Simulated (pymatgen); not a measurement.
# What a change of the lattice constants does to the lines of HgBr₂

HgBr₂ (space group Cmc2₁, No. 36); a = 4.628 Å, b = 6.802 Å and c = 12.476 Å. Kinematic patterns for Cu Kα radiation (1.5418 Å), computed for this cell and for copies with all axes scaled by −1.0 % and +0.5 %.

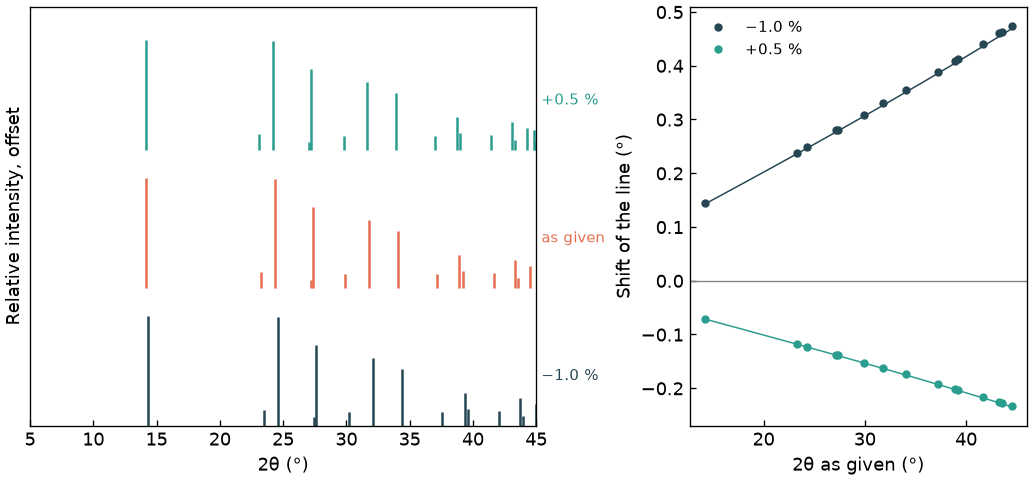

When every axis shrinks by 1.0 %, (002) at 14.20° moves by 0.14° and (130) at 44.50° by 0.47°. Differentiating Bragg's law gives Δ(2θ) = −2 tan θ · Δd/d (the curves on the right), so the same strain shifts lines at high angles most. That's why lattice constants are best taken from them.

What the underlying runs cost (pymatgen, X-ray powder pattern, HgBr2): 3 runs, 2.2 to 2.7 s each, on 1 thread of Intel Xeon 6975P-C (Granite Rapids), shared host.
